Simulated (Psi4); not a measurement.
# S2O (SMILES O=S=S) at TPSS/def2-TZVP

What is the energy change on altering one bond length of S2O at TPSS/def2-TZVP? Input form: a Python script.

The results are computed with Psi4 1.11.

**Experimental background.**

NIST CCCBDB quotes, for the gas: dipole moment 1.47 D.

How close the calculation comes is told below.

## Step 1: The molecule

The species is S2O (3 atoms), meant as a singlet with charge 0. SMILES: `O=S=S`. The shape is that of a PBE0-D4/def2-TZVP optimisation.

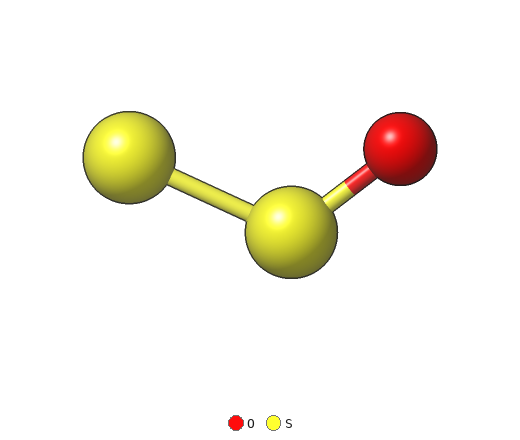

The structure, seen from a chosen angle (oxygen red, sulfur yellow).

## Step 2: Energy and gradient at TPSS/def2-TZVP

Input file os2.py:

```python
import psi4

psi4.set_memory(2200000000)
psi4.set_num_threads(1)
psi4.core.set_output_file('psi4.out', False)

geom = psi4.geometry("""
0 1
O      0.451630     1.204020     0.493170
S      0.529120    -0.205510     0.148940
S     -0.980740    -0.998510    -0.642110
units angstrom
symmetry c1
no_reorient
no_com
""")

psi4.set_options({
    'basis': 'def2-TZVP',
    'reference': 'rks',
    'puream': True,
    'e_convergence': 1e-09,
    'd_convergence': 1e-08,
    'scf_type': 'pk',
    'dft_radial_points': 99,
    'dft_spherical_points': 590,
})

e, wfn = psi4.gradient('tpss', return_wfn=True)
psi4.oeprop(wfn, 'DIPOLE', 'QUADRUPOLE', 'LOWDIN_CHARGES', title='TPSS')
print('gradient / Eh bohr^-1')
print(e.np.round(6))
print(f'energy = {wfn.energy():.10f} Eh')
for k, v in sorted(psi4.core.scalar_variables().items()):
    print(f'{k:45s} {v:18.10f}')
```

Run with:

```bash
$ python os2.py
```

psi4.out:

```text
[...]
  Running in c1 symmetry.
[...]
  Nuclear repulsion =  142.341724241183584
[...]
  Multiplicity = 1
[...]
  Nalpha       = 20
  Nbeta        = 20
[...]
    Number of basis functions: 105
[...]
   @RKS iter   1:  -871.49152655160060    2.00761e-01   7.86931e-03 DIIS/ADIIS
[...]
   @RKS iter  13:  -871.70804543282406   -2.27374e-11   9.02144e-09 DIIS
[...]
    Orbital Energies [Eh]
    ---------------------
    Doubly Occupied:
       1A    -88.496470     2A    -88.384209     3A    -18.928991
       4A     -7.863872     5A     -7.766021     6A     -5.843118
       7A     -5.842457     8A     -5.837115     9A     -5.744814
      10A     -5.744231    11A     -5.736780    12A     -1.022798
      13A     -0.763577    14A     -0.558872    15A     -0.422630
      16A     -0.419253    17A     -0.413447    18A     -0.291847
      19A     -0.275103    20A     -0.255458
[...]
  @RKS Final Energy:  -871.70804543282406
   => Energetics <=
    Nuclear Repulsion Energy =            142.3417242411835844
    One-Electron Energy =               -1485.9852978488015651
    Two-Electron Energy =                 531.9853063422658579
    DFT Exchange-Correlation Energy =     -60.0497781674718922
    Empirical Dispersion Energy =           0.0000000000000000
    VV10 Nonlocal Energy =                  0.0000000000000000
    Total Energy =                       -871.7080454328240648
[...]
  -Total Gradient:
     Atom            X                  Y                   Z
    ------   -----------------  -----------------  -----------------
       1        0.000421626488    -0.026239968390    -0.006800828590
       2       -0.012470905062     0.018951405911     0.000233165393
       3        0.012032828542     0.007260243429     0.006553822614
[...]
 Multipole Moments:
 ------------------------------------------------------------------------------------
     Multipole            Electronic (a.u.)      Nuclear  (a.u.)        Total (a.u.)
 ------------------------------------------------------------------------------------
 L = 1.  Multiply by 2.5417464519 to convert [e a0] to [Debye]
 Dipole X            :          6.9810483           -6.8273537            0.1536946
 Dipole Y            :         17.7062601          -18.2021444           -0.4958843
 Dipole Z            :          7.3831671           -7.4556499           -0.0724827
 Magnitude           :                                                    0.5241918
 L = 2.  Multiply by 1.3450342976 to convert [e a0^2] to [Debye ang]
 Quadrupole XX       :        -98.7290774           76.7809650          -21.9481124
 Quadrupole XY       :        -65.3097390           65.2747811           -0.0349579
[...]
```

Standard output:

```text
gradient / Eh bohr^-1
[[ 0.000422 -0.02624  -0.006801]
 [-0.012471  0.018951  0.000233]
 [ 0.012033  0.00726   0.006554]]
energy = -871.7080454328 Eh
CURRENT ENERGY                                   -871.7080454328
CURRENT REFERENCE ENERGY                         -871.7080454328
DD SOLVATION ENERGY                                 0.0000000000
DFT FUNCTIONAL TOTAL ENERGY                      -871.7080454328
DFT TOTAL ENERGY                                 -871.7080454328
DFT VV10 ENERGY                                     0.0000000000
DFT XC ENERGY                                     -60.0497781675
GRID ELECTRONS ALPHA                               19.9999998989
GRID ELECTRONS BETA                                19.9999998989
GRID ELECTRONS TOTAL                               39.9999997977
NUCLEAR REPULSION ENERGY                          142.3417242412
ONE-ELECTRON ENERGY                             -1485.9852978488
PCM POLARIZATION ENERGY                             0.0000000000
PE ENERGY                                           0.0000000000
SCF ITERATION ENERGY                             -871.7080454328
SCF ITERATIONS                                     13.0000000000
SCF TOTAL ENERGY                                 -871.7080454328
TWO-ELECTRON ENERGY                               531.9853063423
XC GRID RADIAL POINTS                              99.0000000000
XC GRID SPHERICAL POINTS                          590.0000000000
XC GRID TOTAL POINTS                           163234.0000000000
```

It took 41 s on 1 thread of Intel Xeon Platinum 8259CL at 2.50GHz (Skylake/Cascade Lake), shared host; peak memory 0.94 GiB.

## Step 3: The distorted shape: a single-point energy at TPSS/def2-TZVP

Input file job.py:

```python
import psi4

psi4.set_memory('2200 MB')
psi4.set_num_threads(1)
psi4.core.set_output_file('output.dat', False)

geom = psi4.geometry("""
O      0.78024335     3.60702041     1.25719133
S      0.99989189    -0.38835762     0.28145581
S     -1.85333000    -1.88691043    -1.21341204
units au
symmetry c1
""")

options = {'basis': 'def2-TZVP', 'puream': True, 'e_convergence': 1e-09, 'd_convergence': 1e-08, 'scf_type': 'pk', 'dft_radial_points': 99, 'dft_spherical_points': 590}
psi4.set_options(options)

E, wfn = psi4.energy('tpss', return_wfn=True)
psi4.oeprop(wfn, 'MULLIKEN_CHARGES', 'WIBERG_LOWDIN_INDICES', 'QUADRUPOLE')
print('E =', round(E, 9))
for k, v in sorted(psi4.core.scalar_variables().items()):
    print(f'{k:45s} {v:18.10f}')
```

Run with:

```bash
$ python job.py
```

output.dat:

```text
[...]
  Running in c1 symmetry.
[...]
  Nuclear repulsion =  122.606837795481923
[...]
  Multiplicity = 1
[...]
  Nalpha       = 20
  Nbeta        = 20
[...]
    Number of basis functions: 105
[...]
   @RKS iter   1:  -870.86944512237164    2.40843e-01   1.12567e-02 DIIS/ADIIS
[...]
   @RKS iter  16:  -871.58026968923502   -2.16005e-12   3.35921e-09 DIIS
[...]
    Orbital Energies [Eh]
    ---------------------
    Doubly Occupied:
       1A    -88.492591     2A    -88.434100     3A    -18.920031
       4A     -7.862329     5A     -7.813189     6A     -5.840789
       7A     -5.839283     8A     -5.837624     9A     -5.792169
      10A     -5.790385    11A     -5.785436    12A     -0.833165
      13A     -0.796966    14A     -0.599594    15A     -0.402330
      16A     -0.373877    17A     -0.372653    18A     -0.268394
      19A     -0.256294    20A     -0.233846
[...]
  @RKS Final Energy:  -871.58026968923502
   => Energetics <=
    Nuclear Repulsion Energy =            122.6068377954819226
    One-Electron Energy =               -1446.5664136611462709
    Two-Electron Energy =                 512.1661601765864589
    DFT Exchange-Correlation Energy =     -59.7868540001570778
    Empirical Dispersion Energy =           0.0000000000000000
    VV10 Nonlocal Energy =                  0.0000000000000000
    Total Energy =                       -871.5802696892350241
[...]
 Multipole Moments:
 ------------------------------------------------------------------------------------
     Multipole            Electronic (a.u.)      Nuclear  (a.u.)        Total (a.u.)
 ------------------------------------------------------------------------------------
 L = 1.  Multiply by 2.5417464519 to convert [e a0] to [Debye]
 Dipole X            :         -0.3017742           -0.0062024           -0.3079766
 Dipole Y            :         -1.3867902           -0.0173736           -1.4041637
 Dipole Z            :          0.0000000            0.0000000            0.0000000
 Magnitude           :                                                    1.4375414
 L = 2.  Multiply by 1.3450342976 to convert [e a0^2] to [Debye ang]
 Quadrupole XX       :       -123.2527867          101.3908588          -21.8619279
 Quadrupole XY       :        -94.9890201           94.1080718           -0.8809483
[...]
  Mulliken Charges: (a.u.)
   Center  Symbol    Alpha    Beta     Spin     Total
       1     O     4.17504  4.17504  0.00000 -0.35009
       2     S     7.85057  7.85057  0.00000  0.29885
       3     S     7.97438  7.97438  0.00000  0.05124
   Total alpha = 20.00000, Total beta = 20.00000, Total charge = -0.00000
  Wiberg Bond Indices using Orthogonal Lowdin Orbitals:
[...]
```

The script printed:

```text
E = -871.580269689
CURRENT ENERGY                                   -871.5802696892
CURRENT REFERENCE ENERGY                         -871.5802696892
DD SOLVATION ENERGY                                 0.0000000000
DFT FUNCTIONAL TOTAL ENERGY                      -871.5802696892
DFT TOTAL ENERGY                                 -871.5802696892
DFT VV10 ENERGY                                     0.0000000000
DFT XC ENERGY                                     -59.7868540002
GRID ELECTRONS ALPHA                               19.9999992846
GRID ELECTRONS BETA                                19.9999992846
GRID ELECTRONS TOTAL                               39.9999985692
NUCLEAR REPULSION ENERGY                          122.6068377955
ONE-ELECTRON ENERGY                             -1446.5664136611
PCM POLARIZATION ENERGY                             0.0000000000
PE ENERGY                                           0.0000000000
SCF ITERATION ENERGY                             -871.5802696892
SCF ITERATIONS                                     16.0000000000
SCF TOTAL ENERGY                                 -871.5802696892
TWO-ELECTRON ENERGY                               512.1661601766
XC GRID RADIAL POINTS                              99.0000000000
XC GRID SPHERICAL POINTS                          590.0000000000
XC GRID TOTAL POINTS                           163692.0000000000
```

Wall time 34 s (1 thread of Intel Xeon Platinum 8259CL at 2.50GHz (Skylake/Cascade Lake), shared host); peak memory 0.92 GiB.

## Step 4: Summary of results

Level: TPSS/def2-TZVP.

| quantity | value |
| --- | --- |
| first shape: total energy | -871.70805 Eh |
| first shape: dipole moment | 1.33 D |
| first shape: HOMO energy | -6.95 eV |
| first shape: LUMO energy | -4.64 eV |
| first shape: HOMO–LUMO gap | 2.31 eV |
| first shape: largest force on an atom | 1.394 eV/Å |
| distorted shape: total energy | -871.58027 Eh |
| distorted shape: dipole moment | 3.65 D |
| distorted shape: HOMO energy | -6.36 eV |
| distorted shape: LUMO energy | -5.92 eV |
| distorted shape: HOMO–LUMO gap | 0.44 eV |
| energy change with the O1–S2 bond stretched from 1.453 to 2.180 Å | 3.477 eV |

**Reading.** With the O1–S2 bond stretched from 1.453 to 2.180 Å the energy rises by 3.48 eV (80 kcal/mol). The first shape isn't relaxed at this level, so the change isn't measured from a minimum. A restricted reference can't describe the breaking bond well at this length. The largest force (first shape) is 1.39 eV/Å: the shape isn't a stationary point for this species at this level. The measured dipole moment is 1.47 D (NIST CCCBDB); the computed value is 0.14 D (9 %) too low.
